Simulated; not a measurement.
# Cs vacancy in CsHgF₃: how the atoms around it move

A Cs vacancy in CsHgF₃, a crystal with space group Pm3̄m: charge state −1, in a supercell of 39 atoms. The atoms were relaxed with PBEsol.

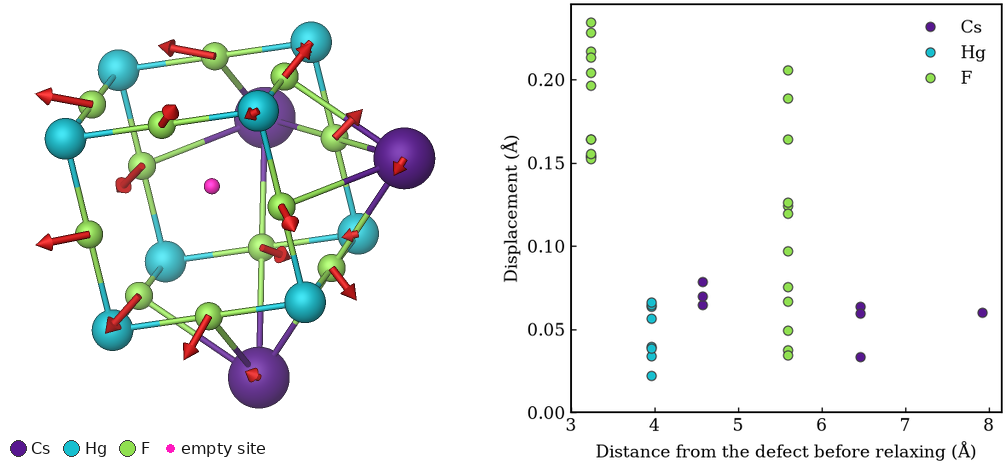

Left: the surroundings of the defect before relaxing, with arrows 6 times as long as the displacements. Right: how far each atom moves.

The nearest neighbours of the empty site are twelve F. Their distance from it grows from 3.23 to 3.39 Å on average. They don't all do so alike: afterwards they lie between 3.31 and 3.44 Å away. The largest displacement is 0.23 Å; beyond 4.6 Å, half the shortest distance between a defect and its periodic image, no atom moves by more than 0.21 Å.

Measured cost: 46 s on 4 threads of Arm Neoverse V2, shared host (relaxation of atoms, PBEsol, Cs7Hg8F24, 39 atoms, charge -1, k-mesh 1×1×1, cutoff 420 eV).
